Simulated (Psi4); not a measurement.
**TPSS/cc-pVTZ run of ClF (chlorine monofluoride)**

What is the vertical singlet–triplet gap of ClF (chlorine monofluoride) at TPSS/cc-pVTZ? 

The results are computed with Psi4 1.11.

2 further runs of the same task are left out: 1 that didn't finish, 1 set aside as unsound or not needed.

**Measured values to compare with.**

From NIST CCCBDB, for the gas: dipole moment 0.88 D.

The runs below are set against these values where they give the same quantity.

## Step 1: The system as given

ClF: 2 atoms, total charge 0, spin state singlet. As SMILES, `FCl`. The shape is that of a PBE0-D4/def2-TZVP optimisation.

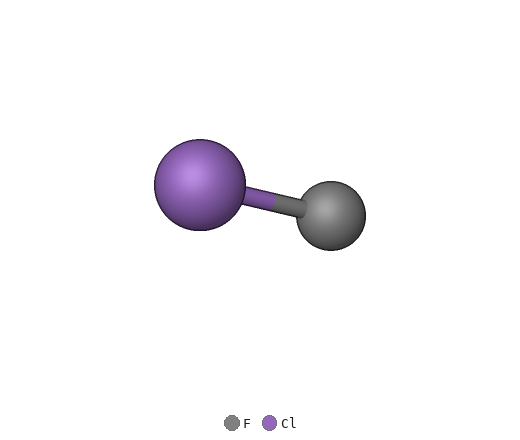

The structure, seen from a chosen angle (fluorine grey, chlorine purple).

## Step 2: A single-point energy at TPSS/cc-pVTZ

Input file run.py:

```python
import psi4

psi4.set_memory('1600 MB')
psi4.set_num_threads(1)
psi4.set_output_file('run.log', False)

molecule = psi4.geometry("""
0 1
F
Cl 1 1.61967
symmetry c1
""")

psi4.set_options({
    'basis': 'cc-pVTZ',
    'puream': True,
    'e_convergence': 1e-09,
    'd_convergence': 1e-08,
    'scf_type': 'pk',
    'dft_radial_points': 99,
    'dft_spherical_points': 590,
})

E, wfn = psi4.energy('TPSS', return_wfn=True)
psi4.oeprop(wfn, 'DIPOLE', 'LOWDIN_CHARGES', 'MULLIKEN_CHARGES', title='TPSS')
print(f'total energy {E:.8f} hartree = {E * 27.211386:.5f} eV')
```

Run with:

```
$ python run.py
```

run.log:

```text
[...]
  Running in c1 symmetry.
[...]
  Nuclear repulsion =   49.988030421326577
[...]
  Multiplicity = 1
[...]
  Nalpha       = 13
  Nbeta        = 13
[...]
    Number of basis functions: 64
[...]
   @RKS iter   1:  -560.02115753152327   -7.79392e-02   4.75229e-03 DIIS/ADIIS
[...]
   @RKS iter   9:  -560.04573939585691   -1.93268e-12   1.17393e-09 DIIS
[...]
    Orbital Energies [Eh]
    ---------------------
    Doubly Occupied:
       1A   -101.102392     2A    -24.461089     3A     -9.322631
       4A     -7.111127     5A     -7.089924     6A     -7.089924
       7A     -1.169480     8A     -0.774274     9A     -0.497417
      10A     -0.432445    11A     -0.432445    12A     -0.287448
      13A     -0.287448
[...]
  @RKS Final Energy:  -560.04573939585691
   => Energetics <=
    Nuclear Repulsion Energy =             49.9880304213265774
    One-Electron Energy =                -873.6100146008099046
    Two-Electron Energy =                 302.2563660774061418
    DFT Exchange-Correlation Energy =     -38.6801212937797132
    Empirical Dispersion Energy =           0.0000000000000000
    VV10 Nonlocal Energy =                  0.0000000000000000
    Total Energy =                       -560.0457393958569128
[...]
 Multipole Moments:
 ------------------------------------------------------------------------------------
     Multipole            Electronic (a.u.)      Nuclear  (a.u.)        Total (a.u.)
 ------------------------------------------------------------------------------------
 L = 1.  Multiply by 2.5417464519 to convert [e a0] to [Debye]
 Dipole X            :         -0.0000000            0.0000000           -0.0000000
 Dipole Y            :          0.0000000            0.0000000            0.0000000
 Dipole Z            :         -0.1588748            0.4680760            0.3092012
 Magnitude           :                                                    0.3092012
[...]
  Mulliken Charges: (a.u.)
   Center  Symbol    Alpha    Beta     Spin     Total
       1     F     4.59265  4.59265  0.00000 -0.18530
       2    CL     8.40735  8.40735  0.00000  0.18530
   Total alpha = 13.00000, Total beta = 13.00000, Total charge = -0.00000
  Lowdin Charges: (a.u.)
   Center  Symbol    Alpha    Beta     Spin     Total
       1     F     4.55838  4.55838  0.00000 -0.11677
       2    CL     8.44162  8.44162  0.00000  0.11677
  Total alpha = 13.00000, Total beta = 13.00000, Total charge = -0.00000
```

The script printed:

```text
total energy -560.04573940 hartree = -15239.62079 eV
```

Wall time 13 s (1 thread of AMD EPYC 7R43 (Zen 3), shared host); peak memory 0.91 GiB.

## Step 3: The triplet, same level

Input file input.json:

```json
{
  "schema_name": "qcschema_input",
  "schema_version": 1,
  "molecule": {
    "schema_name": "qcschema_molecule",
    "schema_version": 2,
    "symbols": ["F", "Cl"],
    "geometry": [0.0, 0.0, 0.05912953, 0.0, 0.0, 3.11986224],
    "molecular_charge": 0,
    "molecular_multiplicity": 3,
    "fix_symmetry": "c1"
  },
  "driver": "energy",
  "model": {
    "method": "tpss",
    "basis": "cc-pVTZ"
  },
  "keywords": {
    "reference": "uks",
    "puream": true,
    "e_convergence": 1e-09,
    "d_convergence": 1e-08,
    "scf_type": "pk",
    "dft_radial_points": 99,
    "dft_spherical_points": 590,
    "maxiter": 100
  }
}
```

Run with:

```
$ psi4 --qcschema input.json -n 1 --memory 1600MB
```

stdout:

```text
[...]
  Running in c1 symmetry.
[...]
  Nuclear repulsion =   49.988030480453162
[...]
  Multiplicity = 3
[...]
  Nalpha       = 14
  Nbeta        = 12
[...]
    Number of basis functions: 64
[...]
   @UKS iter   1:  -559.88923062902745    5.39877e-02   5.88903e-03 ADIIS/DIIS
[...]
   @UKS iter  11:  -559.93117694425484   -3.18323e-12   6.02803e-09 DIIS
[...]
   @S^2 Observed:                2.004013906E+00
[...]
    Orbital Energies [Eh]
    ---------------------
    Alpha Occupied:
       1A   -101.109511     2A    -24.443257     3A     -9.328781
       4A     -7.111855     5A     -7.109525     6A     -7.093918
       7A     -1.172906     8A     -0.803798     9A     -0.507524
      10A     -0.463095    11A     -0.430882    12A     -0.335940
      13A     -0.295284    14A     -0.170610
    Alpha Virtual:
      15A      0.284196    16A      0.286508    17A      0.303551
      18A      0.345913    19A      0.349836    20A      0.358440
      21A      0.365974    22A      0.395869    23A      0.529255
      24A      0.744744    25A      0.760353    26A      0.775675
[...]
  @UKS Final Energy:  -559.93117694425484
   => Energetics <=
    Nuclear Repulsion Energy =             49.9880304804531619
    One-Electron Energy =                -873.5604968469435789
    Two-Electron Energy =                 302.3498155399188363
    DFT Exchange-Correlation Energy =     -38.7085261176832702
    Empirical Dispersion Energy =           0.0000000000000000
    VV10 Nonlocal Energy =                  0.0000000000000000
    Total Energy =                       -559.9311769442548439
[...]
 Multipole Moments:
 ------------------------------------------------------------------------------------
     Multipole            Electronic (a.u.)      Nuclear  (a.u.)        Total (a.u.)
 ------------------------------------------------------------------------------------
 L = 1.  Multiply by 2.5417464519 to convert [e a0] to [Debye]
 Dipole X            :          0.0000000            0.0000000            0.0000000
 Dipole Y            :         -0.0000000            0.0000000           -0.0000000
 Dipole Z            :         -0.2178631            0.4680760            0.2502129
 Magnitude           :                                                    0.2502129
[...]
```

The result, in JSON:

```text
{
 "driver": "energy",
 "model": {
  "method": "tpss",
  "basis": "cc-pVTZ"
 },
 "success": true,
 "return_result": -559.9311769442548,
 "properties": {
  "calcinfo_nbasis": 64,
  "calcinfo_nmo": 64,
  "calcinfo_nalpha": 14,
  "calcinfo_nbeta": 12,
  "calcinfo_natom": 2,
  "nuclear_repulsion_energy": 49.98803048045316,
  "return_energy": -559.9311769442548,
  "scf_one_electron_energy": -873.5604968469436,
  "scf_two_electron_energy": 302.34981553991884,
  "scf_xc_energy": -38.70852611768327,
  "scf_dipole_moment": [1.2942048113234652e-14, -5.1858045044760985e-15, 0.25021293611257656],
  "scf_total_energy": -559.9311769442548,
  "scf_iterations": 11
 }
}
```

Wall time 23 s (1 thread of AMD EPYC 7R43 (Zen 3), shared host); peak memory 0.91 GiB.

## Step 4: Summary of results

At TPSS/cc-pVTZ:

| quantity | value |
| --- | --- |
| singlet: total energy | -560.04574 Eh |
| singlet: dipole moment | 0.79 D |
| singlet: HOMO energy | -7.82 eV |
| singlet: LUMO energy | -3.97 eV |
| singlet: HOMO–LUMO gap | 3.85 eV |
| triplet: total energy | -559.93118 Eh |
| triplet: dipole moment | 0.64 D |
| triplet: HOMO energy (highest over α and β) | -4.64 eV |
| triplet: ⟨S²⟩ | 2.004 |
| vertical energy of the triplet above the singlet | 3.117 eV |

What this shows: At this shape the triplet lies 3.12 eV (72 kcal/mol) above the singlet. At TPSS/cc-pVTZ: The measured dipole moment is 0.88 D (NIST CCCBDB); the computed value is 0.09 D (11 %) too low.
